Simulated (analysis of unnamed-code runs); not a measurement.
# Gap states of As_P in a monolayer of ZnPS₃

As on a P site (As_P) in a single layer of ZnPS₃, cut from the C2/m crystal, in a cell of 40 atoms before the defect (PBE). None of the levels drawn is filled.

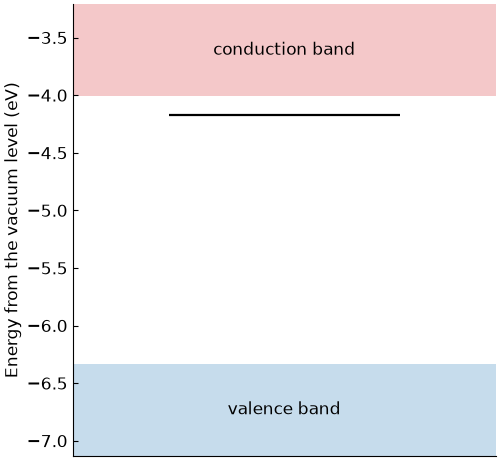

The host's gap runs from 6.33 to 4.01 eV below the vacuum, so it is 2.32 eV wide. PBE makes the gap too small as a rule. More than 0.15 eV from its edges the defect has no filled level, and one empty one, 2.16 eV above the valence edge. The neutral defect costs 1.07 eV if P and As are exchanged with the pure elements, which is one end of the range of conditions. The layer was cut from the bulk crystal; whether it can stand alone isn't tested. These are one-particle levels of the neutral defect at the zone centre; they show where charge could go, not at which Fermi level the charge changes.

Unless a measurement is named, the values are calculated.

Wall times in the study that this comes from, which may hold more runs than are used here (PBE, cutoff 420 eV), all on 4 threads of Arm Neoverse V1, shared host:

| run | formula | atoms | k-mesh | wall time |
| --- | --- | --- | --- | --- |
| cell relaxation | ZnPS3 | 10 | 7×7×1 | 64 s |
| SCF | ZnPS3 | 40 | 2×2×1 | 16 s |
| relaxation of atoms | ZnPS3 | 40 | 2×2×1 | 93 s |
| SCF and bands | ZnPS3 | 10 | 4×4×1 | 29 s |
| relaxation of atoms | Zn8AsP7S24 | 40 | 2×2×1 | 2 min |
| SCF | Zn8AsP7S24 | 40 | 2×2×1 | 2.4 min |
